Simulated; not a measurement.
## Geometry relaxation of TaAs

TaAs (I4₁md, 4 atoms in the cell), computed with DFT, PBE, plane waves, PAW, no spin polarisation.

The structure derives from a Materials Project entry.

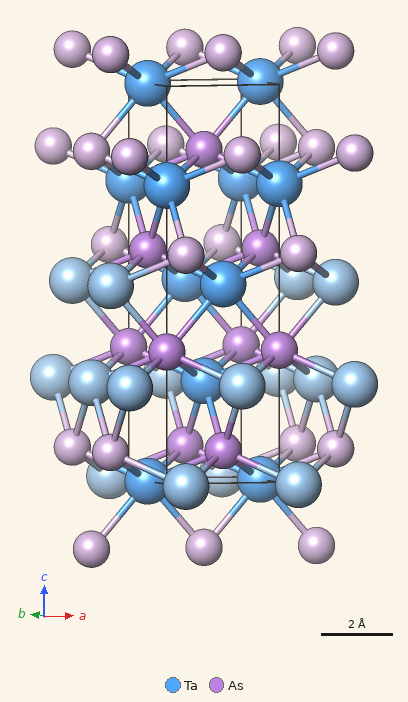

Figure 1. The structure as given in the input (ball-and-stick view of the cell 2 times as large as that of the calculation, set on its symmetry axes, seen at an oblique angle; neighbours outside the cell are drawn fainter). Near neighbours in the crystal (not all of them lie inside the picture): Ta has 6 As at 2.54 to 2.55 Å; As has 6 Ta at 2.54 to 2.55 Å.

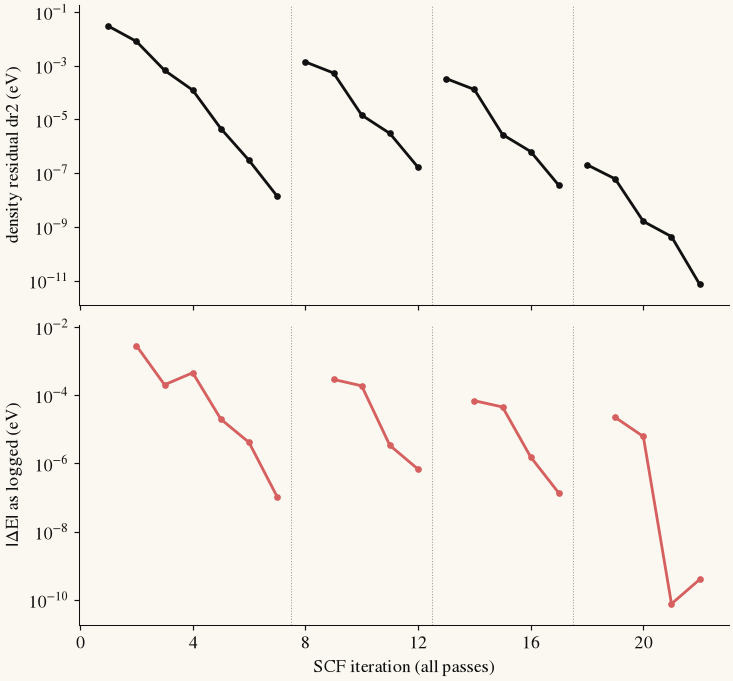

Figure 2. Convergence of the self-consistent field: density residual dr2 and size of the energy change against the SCF iteration. The dotted lines part the SCF passes of the relaxation: geometry steps, rejected trials and re-solves on a re-selected basis. The passes take 7, 5, 5 and 5 iterations.

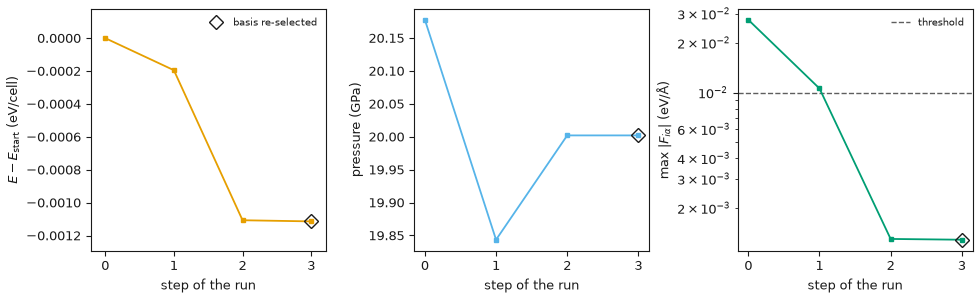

Figure 3. Progress of the relaxation, step by step (the first geometry is step 0 here and step 1 in the log). Over 2 geometry steps the energy falls by 1.1 meV per cell of the calculation. Largest force component: 0.028 eV/Å at the start, 0.0013 eV/Å at the end. Pressure: 20.18 GPa at the start and 20.00 GPa at the end. The atoms keep their places relative to the cell (all moves are under 0.005 Å). The space group stays I4_1md (No. 109). A last SCF at the same geometry on a re-selected plane-wave basis shifts the energy by next to nothing (0.0 meV per cell of the calculation). (Atoms are counted from 1 in the order of the input.)

The input that produced these results follows, with the program's output.

Input:
```yaml
crystal:
  lattice:
    - [-1.6845888068, 1.6845888068, 5.6453039111]
    - [1.6845888068, -1.6845888068, 5.6453039111]
    - [1.6845888068, 1.6845888068, -5.6453039111]
  atoms:
    - { symbol: Ta, position: [0.5006253715, 1.0006253715, 0.5] }
    - { symbol: Ta, position: [0.7506253715, 0.7506253715, 0.0] }
    - { symbol: As, position: [0.0819740485, 0.5819740485, 0.5] }
    - { symbol: As, position: [0.3319740485, 0.3319740485, 0.0] }
basis:
  ecutwfc: 420
kpoints:
  mp_grid: { grid: [8, 8, 8] }
hamiltonian:
  xc: pbe
scf:
  occupations: { method: fermi_dirac, width: 0.15 }
output:
  forces: true
  stress: true
  eigenvalues: true
  write_density: true
  write_potential: true
  elf: true
  volumetric_format: npy
relax:
  adjacent_minimum: "off"
  f_tol: 0.01
  max_steps: 30
  cell: { stress_tol: 0.1, fix: [volume] }
```

Launched with:
```bash
dft run input.yaml --threads 1 --pin off --max-ram 2560MiB --backend cpu --events-out ev --progress --plain --runs-dir out
```

The program's output:
```
basis.fft_grid_basis auto: the FFT boxes are laid along the combinations [[1, -1, 0], [0, 1, 0], [1, 0, 1]] of the cell's own vectors, 4.765, 6.127 and 3.369 Å long. The dense box has 32×45×24 points. Along the cell's own vectors, as sized, it would have 45×45×45, 2.64 times as many. Of the 8 symmetry operations that the crystal satisfies within crystal.symmetry.tolerance (time reversal apart; of a slab, those that keep its plane) the dense box along the cell's own vectors carries 8, and the one as laid loses 7 of those. basis.fft_grid_basis: typed keeps the cell's own vectors: state it where this run's energies or levels are differenced outside the engine with another run's, or held beside a run that keeps those vectors. Those combinations have planes normal to reciprocal vector 3, as the cell's own vectors have. Each planar average written beside output.write_density, output.write_potential has a row for each plane of the box: 24. The volumetric files lie along those combinations, not along the cell's own vectors: a cube or XSF file states them, and fields.json those of NumPy files.
band count auto-derived: 35 (N_el = 56.0; filled up to band 28; 34 by the electrons, moments and atoms)
Engine: dft, x86_64-unknown-linux-gnu
Pseudopotentials: kind: paw
Pseudopotential: Ta, paw, valence charge 13, recommended cutoff 420 eV (normal), Ta.paw
Pseudopotential: As, paw, valence charge 15, recommended cutoff 420 eV (normal), As.paw
Functional definition: PBE
  parameter kappa = 0.804
  parameter beta = 0.06672455060314922
  exchange = pbe_x(kappa = kappa, mu = beta*pi^2/3)
  correlation = pbe_c(beta = beta)
Crystal: 4 atoms, lattice volume = 64.082 Å³
Basis set: ecut = 420 eV, 1231 PW (Γ), FFT grids on a1−a2, a2, a1+a3, exchange–correlation on 64×90×48 points (8 copies of the dense FFT grid, shifted against one another)
Bands: 35, of which v1, the nominal top of the filled ones, is band 28 counted from 1 (27 counted from 0)
Symmetry: 8 space group operations
Space group: I41md (ITA 109), of the structure as read, at distance tolerance 4.0e-5 Å
k-points: 59 of 512 (time reversal used)
Non-local potential: Ta, projectors of the file, l = 0: 3, l = 1: 2, l = 2: 2, l = 3: 1
Non-local potential: As, projectors of the file, l = 0: 2, l = 1: 2, l = 2: 3, l = 3: 1
PAW form: soft (Blöchl's): semilocal exchange-correlation on the pseudo side does not see the compensation charge
PAW one-centre angular grid: Ta, 590 points (default); XC on 64 Gauss nodes
PAW one-centre angular grid: As, 590 points (default); XC on 64 Gauss nodes
Initial density: superposition of atomic densities (neutral atoms: chi_scale 0, normalization atom), corrected by the library's trained network
Initial wavefunctions: pseudopotential atomic-orbital guess
Functional: x = pbe(κ = 0.804, μ = 0.2195149727645171), c = pbe(β = 0.06672455060314922)
SCF iter   1: F=—  HF=-29578.611245 eV  |F-HF|=—  |Δ(HF+E_count)|=         —  Δρ=7.50e-3  dr2=3.00e-2  ethr=1.77e-3  ⟨swp⟩=5.0  Hψ=8134  notcnv=0
preconditioner: auto → Kerker (q_TF=auto, 2.668 Å⁻¹)  [metal: Δε(μ)=0.035 eV  Ē_g=8.399 eV  σ=0.150 eV  W_gap=0.06  n_scr=24 (ndim 8)  ℏωp=20.7 eV  f_vac=0.000  D(μ)=0.78/eV (n_scr^D=2)]
SCF iter   2: F=—  HF=-29578.608388 eV  |F-HF|=—  |Δ(HF+E_count)|=   2.86e-3  Δρ=4.23e-3  dr2=8.04e-3  ethr=5.35e-5  ⟨swp⟩=1.6  Hψ=3424  notcnv=0
SCF iter   3: F=—  HF=-29578.608591 eV  |F-HF|=—  |Δ(HF+E_count)|=   2.03e-4  Δρ=1.13e-3  dr2=6.72e-4  ethr=1.44e-5  ⟨swp⟩=2.0  Hψ=3598  notcnv=0
SCF iter   4: F=—  HF=-29578.608134 eV  |F-HF|=—  |Δ(HF+E_count)|=   4.57e-4  Δρ=4.56e-4  dr2=1.23e-4  ethr=1.20e-6  ⟨swp⟩=2.0  Hψ=3601  notcnv=0
SCF iter   5: F=—  HF=-29578.608114 eV  |F-HF|=—  |Δ(HF+E_count)|=   1.99e-5  Δρ=8.78e-5  dr2=4.55e-6  ethr=2.19e-7  ⟨swp⟩=2.0  Hψ=3601  notcnv=0
SCF iter   6: F=—  HF=-29578.608110 eV  |F-HF|=—  |Δ(HF+E_count)|=   4.14e-6  Δρ=2.10e-5  dr2=2.99e-7  ethr=8.13e-9  ⟨swp⟩=2.0  Hψ=3607  notcnv=0
SCF iter   7: F=-29578.608109 eV  HF=-29578.608109 eV  |F-HF|=1.27e-9  |Δ(HF+E_count)|=   1.05e-7  Δρ=4.51e-6  dr2=1.38e-8  ethr=1.79e-10  ⟨swp⟩=9.1  Hψ=14833  notcnv=0
SCF 1 converged in 7 iterations: F = -29578.608109 eV  dr2 = 1.38e-8
  greatest PAW one-centre occupation: 0.999 electrons in one spin orbital (limit 2), on the Ta atom at site 1 (counted from 0), in its partial waves of l = 0
relax step   1: F+E_penalty+E_count = -29578.60810949 eV  Δ(F+E_penalty+E_count) = +0.000e0 eV  max|allowed force component| = 2.757e-2 eV/Å  Δτ_max = 0.0000 Å  P = +20.178 GPa  Ω = 64.082 Å³  fix = [volume]  reactions: volume +20.178 GPa  (7 SCF iters, dr2 threshold 1.00e-7 eV, accepted)
Basis set: ecut = 420 eV, 1247 PW (Γ), FFT grids on a1−a2, a2, a1+a3, exchange–correlation on 64×90×48 points (8 copies of the dense FFT grid, shifted against one another)
Initial density: handed on by an earlier stage of this run
Initial wavefunctions: those handed on with the density
iter 1 solved again at ethr=2.03e-6 eV; its pass at ethr=3.10e-3 eV (dr2=1.13e-3 eV) is discarded
SCF iter   1: F=—  HF=-29578.608788 eV  |F-HF|=—  |Δ(HF+E_count)|=         —  Δρ=1.37e-3  dr2=1.38e-3  ethr=2.03e-6  ⟨swp⟩=2.5  Hψ=9868  notcnv=0
preconditioner: auto → Kerker (q_TF=auto, 2.668 Å⁻¹)  [metal: Δε(μ)=0.038 eV  Ē_g=8.351 eV  σ=0.150 eV  W_gap=0.06  n_scr=24 (ndim 8)  ℏωp=20.7 eV  f_vac=0.000  D(μ)=0.81/eV (n_scr^D=2)]
SCF iter   2: F=—  HF=-29578.608497 eV  |F-HF|=—  |Δ(HF+E_count)|=   2.92e-4  Δρ=8.29e-4  dr2=5.36e-4  ethr=2.03e-6  ⟨swp⟩=1.1  Hψ=2068  notcnv=0
SCF iter   3: F=—  HF=-29578.608308 eV  |F-HF|=—  |Δ(HF+E_count)|=   1.89e-4  Δρ=1.31e-4  dr2=1.45e-5  ethr=9.58e-7  ⟨swp⟩=2.3  Hψ=2954  notcnv=0
SCF iter   4: F=—  HF=-29578.608305 eV  |F-HF|=—  |Δ(HF+E_count)|=   3.39e-6  Δρ=7.75e-5  dr2=3.01e-6  ethr=2.58e-8  ⟨swp⟩=2.0  Hψ=3603  notcnv=0
SCF iter   5: F=-29578.608304 eV  HF=-29578.608304 eV  |F-HF|=3.47e-8  |Δ(HF+E_count)|=   6.82e-7  Δρ=1.91e-5  dr2=1.65e-7  ethr=7.14e-10  ⟨swp⟩=6.9  Hψ=14839  notcnv=0
SCF 2 converged in 5 iterations: F = -29578.608304 eV  dr2 = 1.65e-7
relax step   2: F+E_penalty+E_count = -29578.60830384 eV  Δ(F+E_penalty+E_count) = -1.943e-4 eV  max|allowed force component| = 1.059e-2 eV/Å  Δτ_max = 0.0061 Å  P = +19.844 GPa  Ω = 64.082 Å³  fix = [volume]  reactions: volume +19.844 GPa  (5 SCF iters, dr2 threshold 4.00e-7 eV, accepted)
iter 1 solved again at ethr=4.28e-7 eV; its pass at ethr=3.10e-3 eV (dr2=2.40e-4 eV) is discarded
SCF iter   1: F=—  HF=-29578.609332 eV  |F-HF|=—  |Δ(HF+E_count)|=         —  Δρ=6.71e-4  dr2=3.31e-4  ethr=4.28e-7  ⟨swp⟩=3.1  Hψ=9924  notcnv=0
preconditioner: auto → Kerker (q_TF=auto, 2.668 Å⁻¹)  [metal: Δε(μ)=0.025 eV  Ē_g=8.361 eV  σ=0.150 eV  W_gap=0.04  n_scr=24 (ndim 8)  ℏωp=20.7 eV  f_vac=0.000  D(μ)=0.80/eV (n_scr^D=2)]
SCF iter   2: F=—  HF=-29578.609263 eV  |F-HF|=—  |Δ(HF+E_count)|=   6.92e-5  Δρ=4.07e-4  dr2=1.30e-4  ethr=4.28e-7  ⟨swp⟩=1.1  Hψ=2070  notcnv=0
SCF iter   3: F=—  HF=-29578.609217 eV  |F-HF|=—  |Δ(HF+E_count)|=   4.54e-5  Δρ=6.05e-5  dr2=2.74e-6  ethr=2.32e-7  ⟨swp⟩=2.1  Hψ=2754  notcnv=0
SCF iter   4: F=—  HF=-29578.609216 eV  |F-HF|=—  |Δ(HF+E_count)|=   1.55e-6  Δρ=3.69e-5  dr2=6.36e-7  ethr=7.14e-10  ⟨swp⟩=10.7  Hψ=18198  notcnv=0
SCF iter   5: F=-29578.609216 eV  HF=-29578.609216 eV  |F-HF|=7.89e-9  |Δ(HF+E_count)|=   1.36e-7  Δρ=8.02e-6  dr2=3.51e-8  ethr=7.14e-10  ⟨swp⟩=8.2  Hψ=13902  notcnv=0
SCF 3 converged in 5 iterations: F = -29578.609216 eV  dr2 = 3.51e-8
relax step   3: F+E_penalty+E_count = -29578.60921576 eV  Δ(F+E_penalty+E_count) = -9.119e-4 eV  max|allowed force component| = 1.300e-3 eV/Å  Δτ_max = 0.0027 Å  P = +20.002 GPa  Ω = 64.082 Å³  energy of the carried Pulay correction = -1.055e-17 eV  fix = [volume]  reactions: volume +20.002 GPa  (5 SCF iters, dr2 threshold 4.00e-7 eV, accepted)
Initial wavefunctions: pseudopotential atomic-orbital guess (no wavefunctions were taken with the density)
iter 1 solved again at ethr=3.25e-8 eV; its pass at ethr=3.10e-3 eV (dr2=1.82e-5 eV) is discarded
SCF iter   1: F=—  HF=-29578.609194 eV  |F-HF|=—  |Δ(HF+E_count)|=         —  Δρ=1.14e-4  dr2=2.06e-7  ethr=3.25e-8  ⟨swp⟩=3.1  Hψ=14082  notcnv=0
preconditioner: auto → Kerker (q_TF=auto, 2.668 Å⁻¹)  [metal: Δε(μ)=0.027 eV  Ē_g=8.359 eV  σ=0.150 eV  W_gap=0.05  n_scr=24 (ndim 8)  ℏωp=20.7 eV  f_vac=0.000  D(μ)=0.81/eV (n_scr^D=2)]
SCF iter   2: F=—  HF=-29578.609217 eV  |F-HF|=—  |Δ(HF+E_count)|=   2.25e-5  Δρ=5.79e-5  dr2=6.09e-8  ethr=3.68e-10  ⟨swp⟩=1.8  Hψ=2599  notcnv=0
SCF iter   3: F=—  HF=-29578.609223 eV  |F-HF|=—  |Δ(HF+E_count)|=   6.18e-6  Δρ=1.62e-6  dr2=1.60e-9  ethr=1.09e-10  ⟨swp⟩=1.0  Hψ=2065  notcnv=0
SCF iter   4: F=—  HF=-29578.609223 eV  |F-HF|=—  |Δ(HF+E_count)|=  7.64e-11  Δρ=8.82e-7  dr2=4.33e-10  ethr=1.00e-12  ⟨swp⟩=7.1  Hψ=10843  notcnv=0
SCF iter   5: F=-29578.609223 eV  HF=-29578.609223 eV  |F-HF|=3.64e-12  |Δ(HF+E_count)|=  3.97e-10  Δρ=1.07e-7  dr2=7.27e-12  ethr=1.00e-12  ⟨swp⟩=6.1  Hψ=9870  notcnv=0
SCF 4 converged in 5 iterations: F = -29578.609223 eV  dr2 = 7.27e-12
  greatest PAW one-centre occupation: 0.999 electrons in one spin orbital (limit 2), on the Ta atom at site 0 (counted from 0), in its partial waves of l = 0
relax step   4: F+E_penalty+E_count = -29578.60922292 eV  Δ(F+E_penalty+E_count) = -7.156e-6 eV  max|allowed force component| = 1.286e-3 eV/Å  Δτ_max = 0.0000 Å  P = +20.002 GPa  Ω = 64.082 Å³  fix = [volume]  reactions: volume +20.002 GPa  stress off target by 1.38e-3 GPa on what of the cell is left free  SCF on the basis re-selected at this cell (its energy is not comparable with the rows above)  (5 SCF iters)
basis re-selected at this cell: Δ(F+E_penalty+E_count) = -7.156e-6 eV, ΔP = -0.000 GPa vs the last step (what re-selecting the basis moved, of the pressure what is left beyond the Pulay correction that the steps carried, after the strain that the cell walked since its last selection, with what the two solves' SCF thresholds leave and, on support functions, any second-order correction that the steps lacked; it is no measure of the basis error at this ecutwfc). This SCF's stress stands 1.38e-3 GPa from its target on what of the cell is left free (relax.cell.stress_tol is 1.00e-1 GPa) and its largest allowed force component is 1.29e-3 eV/Å (relax.f_tol is 1.00e-2 eV/Å): within both
SCF converged after 5 iterations
Free energy (F): -29578.609223 eV
Harris-Foulkes:  -29578.609223 eV  (|F-HF|=3.64e-12)
Internal energy: -29578.547434 eV  (E = F + TS)
E sigma→0 (E₀):  -29578.578329 eV
Entropy (-TS):   -0.061789 eV (-15.447 meV/atom)
Fermi energy:    18.702188 eV
--- Per-component energies (eV) ---
  E_band       = -460.102158
  E_kinetic    = 953.993254
  E_local      = -3793.550149  (includes V_loc(G=0)·N_el)
  E_nonlocal   = -1309.593069
  E_hartree    = 2015.882660
  E_xc         = -602.443689
  E_vxc        = -576.345558  (∫ρ·V_xc dr)
  E_paw        = -20466.685223  (= ΣΔE_a)
  E_vpaw       = 233.627758  (= ΣTr[D̂ρ^β])
  E_aug_tail   = 0.000293  (compensation charges beyond the density's cutoff)
  E_ewald      = -6376.151511
  E_smearing   = -0.061789  (= −TS)
  E_closure    = 0.000000  (closes the sum)
  Σ components = -29578.609223   (vs F -29578.609223, Δ=0.00e0)
--- Forces (eV/Å), atoms counted from 1 ---
  atom   1  Ta     0.00000000    -0.00000000     0.00128600
  atom   2  Ta    -0.00000000    -0.00000000     0.00128600
  atom   3  As     0.00000000    -0.00000000    -0.00128637
  atom   4  As    -0.00000000    -0.00000000    -0.00128637
  max |Σ_I F_I| component: 7.31e-7 eV/Å
--- Stress (GPa, compression-positive) ---
       20.002704       0.000000      -0.000000
        0.000000      20.002704      -0.000000
       -0.000000      -0.000000      20.000630
  P = ⅓ Tr σ = 20.0020 GPa (200.020 kbar)
--- Band table (eV; the first three rows and the last of 59) ---
  k-point 0: bands = ["-49.3188", "-49.3009", "-17.0915", "-17.0915", "-17.0531", "-17.0525", "-17.0343", "-17.0314", "-17.0309", "-17.0309", "-17.0296", "-17.0169", "-16.0308", "-15.9134", "-15.9134", "-15.7675", "-15.7675", "-15.6663", "4.1647", "7.0849", "11.3993", "15.3819", "16.0840", "16.0840", "16.1599", "16.7017", "17.0019", "17.0019", "19.6364", "20.4623", "21.4293", "22.0879", "22.0879", "22.5666", "23.1853"]
  k-point 1: bands = ["-49.3162", "-49.2998", "-17.0991", "-17.0952", "-17.0528", "-17.0489", "-17.0462", "-17.0431", "-17.0290", "-17.0285", "-17.0193", "-17.0163", "-16.0127", "-15.9387", "-15.9354", "-15.7977", "-15.7801", "-15.6661", "4.6169", "7.2453", "11.6522", "14.5521", "15.3740", "15.4736", "15.6852", "16.7855", "17.3703", "17.5633", "19.0869", "19.5864", "21.4801", "21.7611", "22.4372", "22.7982", "23.1020"]
  k-point 2: bands = ["-49.3099", "-49.2975", "-17.1159", "-17.0909", "-17.0718", "-17.0677", "-17.0476", "-17.0403", "-17.0260", "-17.0247", "-17.0134", "-17.0127", "-16.0358", "-15.9919", "-15.9181", "-15.8641", "-15.8165", "-15.6700", "5.7387", "7.4492", "12.5420", "12.9876", "13.8103", "14.7842", "14.9461", "16.6853", "17.6485", "18.0273", "18.9268", "19.9222", "20.7829", "22.3815", "23.0231", "23.3710", "23.4906"]
  k-point 58: bands = ["-49.3098", "-49.3098", "-17.0998", "-17.0998", "-17.0485", "-17.0485", "-17.0329", "-17.0329", "-17.0281", "-17.0281", "-17.0201", "-17.0201", "-15.9371", "-15.9371", "-15.8509", "-15.8509", "-15.7461", "-15.7461", "5.3152", "5.3152", "14.0744", "14.0744", "15.6163", "15.6163", "15.6186", "15.6186", "17.7658", "17.7658", "20.0225", "20.0225", "21.3880", "21.3880", "22.4272", "22.4272", "23.7130"]
--- Relaxed structure (3 steps of the walk, 3 accepted, 1 SCFs on fresh bases) ---
  F+E_penalty+E_count = -29578.60922292 eV   max|allowed force component| = 1.286e-3 eV/Å   (the final SCF, on the basis selected at the relaxed cell)
  cell:  # Å, volume = 64.0819 Å³
    - [-1.6884025612551536, 1.6884025612551536, 5.619829551211325]
    - [1.6884025612551536, -1.6884025612551536, 5.619829551211325]
    - [1.6884025612551536, 1.6884025612551536, -5.619829551211325]
  atoms:
    - { symbol: Ta, position: [0.5009219729702645, 1.0009219729702645, 0.5] }
    - { symbol: Ta, position: [0.7509219729702646, 0.7509219729702646, -1.0414985523857012e-33] }
    - { symbol: As, position: [0.08167744702973542, 0.5816774470297355, 0.5] }
    - { symbol: As, position: [0.33167744702973545, 0.33167744702973545, -1.3852191410295236e-34] }
```

Trajectory as extended XYZ (Å, eV, eV/Å), 4 frames, from step=1 to step=4:
```
4
Lattice="-1.6846 1.6846 5.6453 1.6846 -1.6846 5.6453 1.6846 1.6846 -5.6453" Properties=species:S:1:pos:R:3:forces:R:3 step=1 energy=-29578.60811 pressure_GPa=20.18
Ta    1.6846    0.0000    5.6524    0.0000   0.0000   0.0276
Ta    0.0000    0.0000    8.4750    0.0000   0.0000   0.0276
As    1.6846    0.0000    0.9255    0.0000   0.0000  -0.0276
As    0.0000    0.0000    3.7482    0.0000   0.0000  -0.0276
4
Lattice="-1.6920 1.6920 5.5962 1.6920 -1.6920 5.5962 1.6920 1.6920 -5.5962" Properties=species:S:1:pos:R:3:forces:R:3 step=2 energy=-29578.60830 pressure_GPa=19.84
Ta    1.6920    0.0000    5.6092    0.0000   0.0000  -0.0106
Ta    0.0000    0.0000    8.4073    0.0000   0.0000  -0.0106
As    1.6920    0.0000    0.9115    0.0000   0.0000   0.0106
As    0.0000    0.0000    3.7096    0.0000   0.0000   0.0106
4
Lattice="-1.6884 1.6884 5.6198 1.6884 -1.6884 5.6198 1.6884 1.6884 -5.6198" Properties=species:S:1:pos:R:3:forces:R:3 step=3 energy=-29578.60922 pressure_GPa=20.00
Ta    1.6884    0.0000    5.6302    0.0000   0.0000   0.0013
Ta    0.0000    0.0000    8.4401    0.0000   0.0000   0.0013
As    1.6884    0.0000    0.9180    0.0000   0.0000  -0.0013
As    0.0000    0.0000    3.7279    0.0000   0.0000  -0.0013
4
Lattice="-1.6884 1.6884 5.6198 1.6884 -1.6884 5.6198 1.6884 1.6884 -5.6198" Properties=species:S:1:pos:R:3:forces:R:3 step=4 energy=-29578.60922 pressure_GPa=20.00
Ta    1.6884    0.0000    5.6302    0.0000   0.0000   0.0013
Ta    0.0000    0.0000    8.4401    0.0000   0.0000   0.0013
As    1.6884    0.0000    0.9180    0.0000   0.0000  -0.0013
As    0.0000    0.0000    3.7279    0.0000   0.0000  -0.0013
```

Key numbers:

- outcome: converged
- space group (tolerance 0.01 Å): I4₁md (109)
- electrons treated: 56
- free energy: −29578.6092 eV
- Fermi energy: 18.702 eV
- gap on the k-point mesh: none (metallic)
- pressure: 20.00 GPa
- final volume: 64.08 Å³
- largest force (length of the vector) at the end: 0.001 eV/Å
- final cell: a = 6.106 Å, b = 6.106 Å, c = 6.106 Å, α = 147.90°, β = 147.90°, γ = 46.04°
- hardware: 1 thread of Intel Xeon (Granite Rapids), 32 GiB of memory available, shared host
- wall time: 36 s
- peak memory: 0.46 GiB

Notes:

Settings chosen away from the usual ones: volume x 0.91, shape and atoms relaxed. These settings are looser than, or depart from, a standard set-up, so the numbers are not reference values for this system. Results for this metal are sensitive to the k-point mesh. Spin–orbit coupling is left out, which matters for Ta.
